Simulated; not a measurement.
## Run report: SnH3Br, geometry relaxation

- system: SnH3Br
- method: RKS PBE0-D4/def2-TZVP

Figures and captions count atoms from 1; the log counts them from 0 in places.

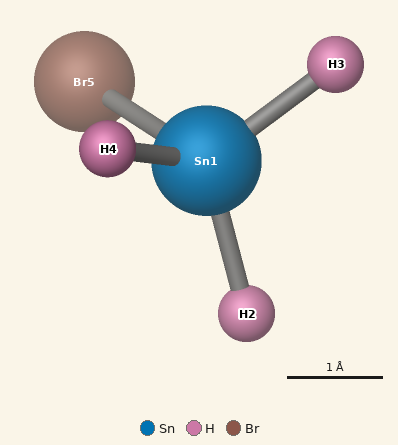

**Figure 1.** The structure as given in the input (ball-and-stick view, seen at a tilt; atoms are numbered from 1 in the order of the input). Sticks mark near contacts. Bond lengths as drawn: Br–Sn 2.48 Å and H–Sn 1.70 Å.

### Input file
```yaml
crystal:
  periodic: [false, false, false]
  atoms:
    - {symbol: Sn, position_ang: [-0.471780, 2.156627, -0.446001]}
    - {symbol: H, position_ang: [-1.005111, 0.595917, -0.853732]}
    - {symbol: H, position_ang: [-1.646732, 3.045153, 0.402909]}
    - {symbol: H, position_ang: [0.135515, 3.008061, -1.786482]}
    - {symbol: Br, position_ang: [1.439434, 1.864593, 1.114777]}
basis:
  gaussian: {orbitals: def2-TZVP}
hamiltonian: {xc: pbe0, dispersion: d4}
relax: {f_tol: 0.005, max_steps: 200}
```

Hardware: 8 threads of Oxide Virtual Turin-like, 27 GiB of memory available, shared host.

Launched with:
```bash
dft run in.yaml --threads 8 --pin off --events-out ev --progress --plain --max-ram 19148MiB
```

### What the program printed
```
Functional definition: PBE0
  name "PBE0"
  cite "Adamo & Barone, J. Chem. Phys. 110, 6158 (1999) doi:10.1063/1.478522"
  cite "Perdew, Burke & Ernzerhof, Phys. Rev. Lett. 77, 3865 (1996) doi:10.1103/PhysRevLett.77.3865"
  parent pbe
  parameter a = 0.25
  parameter kappa = 0.804
  parameter beta = 0.06672455060314922
  exchange = (1 - a)*pbe_x(kappa = kappa, mu = beta*pi^2/3) + a*exact_x
  correlation = pbe_c(beta = beta)
1006 factors; their error is unknown
mean field evaluation 1: about -75918.4960 eV, gradient 1.3e1 eV
mean field evaluation 2: about -75918.6481 eV, gradient 1.1e1 eV
mean field evaluation 4: about -75918.8705 eV, gradient 3.6e-1 eV
mean field evaluation 8: about -75919.3833 eV, gradient 7.6e-2 eV
mean field -75919.38333348 eV, -2789.9858774991 hartree, gradient 3.8e-5 eV, S^2 0.000000; 0 other end points of the search recorded, 0 dependent functions left out
the calculation of the forces begins
reference -75919.38336464 eV, -2789.9858786441 hartree; 30, 30 occupied and 86, 86 virtual orbitals, 1006 factors
relax step   1: F+E_penalty+E_count = -75919.45857001 eV  Δ(F+E_penalty+E_count) = +0.000e0 eV  max|allowed force component| = 2.692e-2 eV/Å  Δτ_max = 0.0000 Å  (23 SCF iters, accepted)
these checks for a lower state are left out or cut short: starts, cluster_reference, orbital_swaps, neighbouring_geometries, increment
1006 factors; their error is unknown
mean field evaluation 16: about -75918.8721 eV, gradient 3.7e-4 eV
mean field -75919.38337256 eV, -2789.9858789353 hartree, gradient 1.3e-5 eV, S^2 0.000000; 0 other end points of the search recorded, 0 dependent functions left out
the calculation of the forces begins
reference -75919.38340372 eV, -2789.9858800803 hartree; 30, 30 occupied and 86, 86 virtual orbitals, 1006 factors
relax step   2: F+E_penalty+E_count = -75919.45860789 eV  Δ(F+E_penalty+E_count) = -3.788e-5 eV  max|allowed force component| = 1.369e-2 eV/Å  Δτ_max = 0.0052 Å  (29 SCF iters, accepted)
these checks for a lower state are left out or cut short: starts, cluster_reference, orbital_swaps, neighbouring_geometries, increment
1006 factors; their error is unknown
mean field -75919.38340249 eV, -2789.9858800353 hartree, gradient 1.3e-5 eV, S^2 0.000000; 0 other end points of the search recorded, 0 dependent functions left out
the calculation of the forces begins
reference -75919.38343365 eV, -2789.9858811803 hartree; 30, 30 occupied and 86, 86 virtual orbitals, 1006 factors
relax step   3: F+E_penalty+E_count = -75919.45863984 eV  Δ(F+E_penalty+E_count) = -3.196e-5 eV  max|allowed force component| = 1.455e-3 eV/Å  Δτ_max = 0.0022 Å  (30 SCF iters, accepted)
1006 factors; their error is unknown
mean field evaluation 32: about -75919.3834 eV, gradient 1.3e-4 eV
```

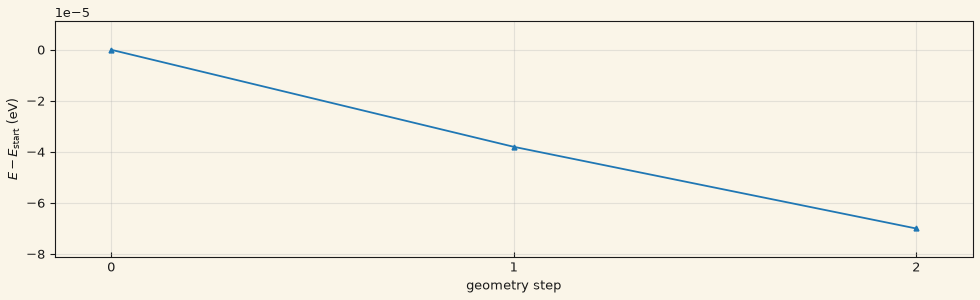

**Figure 2.** Progress of the relaxation, step by step (the first geometry is step 0 here and step 1 in the log). The energy falls by next to nothing (0.0 eV) in 2 geometry steps. The largest force component goes from 0.027 to 0.0015 eV/Å. The atoms keep their places after the best rigid fit (all moves are under 0.005 Å).

```
mean field -75919.38340249 eV, -2789.9858800353 hartree, gradient 1.3e-5 eV, S^2 0.000000; 1 other end points of the search recorded, 0 dependent functions left out
the calculation of the forces begins
reference -75919.38343365 eV, -2789.9858811803 hartree; 30, 30 occupied and 86, 86 virtual orbitals, 1006 factors
Total energy: -75919.45867100 eV, -2789.9886461019 hartree
Atom 0 at    -0.470238     2.158998    -0.444786 Å, force    -0.000545    -0.001220    -0.000420 eV/Å
Atom 1 at    -1.003799     0.597037    -0.852673 Å, force     0.000327     0.001455     0.000242 eV/Å
Atom 2 at    -1.648592     3.044493     0.402436 Å, force    -0.000228    -0.000065    -0.000036 eV/Å
Atom 3 at     0.134677     3.007387    -1.788182 Å, force    -0.000082    -0.000066    -0.000217 eV/Å
Atom 4 at     1.439278     1.862436     1.114676 Å, force     0.000528    -0.000104     0.000432 eV/Å
Dipole moment:    -0.374592     0.058190    -0.305922 e Å
```

### Trajectory as extended XYZ (Å, eV, eV/Å), 3 frames, from step=1 to step=3
```
5
Properties=species:S:1:pos:R:3:forces:R:3 step=1 energy=-75919.45857
Sn   -0.4718    2.1566   -0.4460    0.0242   0.0269   0.0193
H    -1.0051    0.5959   -0.8537   -0.0038  -0.0123  -0.0029
H    -1.6467    3.0452    0.4029   -0.0046  -0.0054  -0.0027
H     0.1355    3.0081   -1.7865   -0.0036  -0.0054  -0.0039
Br    1.4394    1.8646    1.1148   -0.0122  -0.0038  -0.0099
5
Properties=species:S:1:pos:R:3:forces:R:3 step=2 energy=-75919.45861
Sn   -0.4692    2.1607   -0.4440   -0.0115  -0.0137  -0.0092
H    -1.0026    0.5985   -0.8517    0.0002   0.0017   0.0001
H    -1.6502    3.0438    0.4020    0.0039   0.0041   0.0017
H     0.1340    3.0067   -1.7897    0.0025   0.0041   0.0033
Br    1.4394    1.8606    1.1148    0.0050   0.0037   0.0040
5
Properties=species:S:1:pos:R:3:forces:R:3 step=3 energy=-75919.45864
Sn   -0.4702    2.1590   -0.4448   -0.0005  -0.0012  -0.0004
H    -1.0038    0.5970   -0.8527    0.0003   0.0015   0.0002
H    -1.6486    3.0445    0.4024   -0.0002  -0.0001   0.0000
H     0.1347    3.0074   -1.7882   -0.0001  -0.0001  -0.0002
Br    1.4393    1.8624    1.1147    0.0005  -0.0001   0.0004
```

### Results in brief

```json
{"quantity": "outcome", "value": "converged"}
{"quantity": "total energy", "value": "−75919.4587 eV"}
{"quantity": "mean-field energy", "value": "−75919.3834 eV"}
{"quantity": "dispersion energy", "value": "−0.0752 eV"}
{"quantity": "SCF solution under orbital rotations", "value": "stable"}
{"quantity": "largest force (length of the vector) at the end", "value": "0.002 eV/Å"}
{"quantity": "dipole moment", "value": "2.34 D"}
{"quantity": "wall time", "value": "3.6 s (CPU time 16 s)"}
{"quantity": "peak memory", "value": "0.47 GiB"}
```
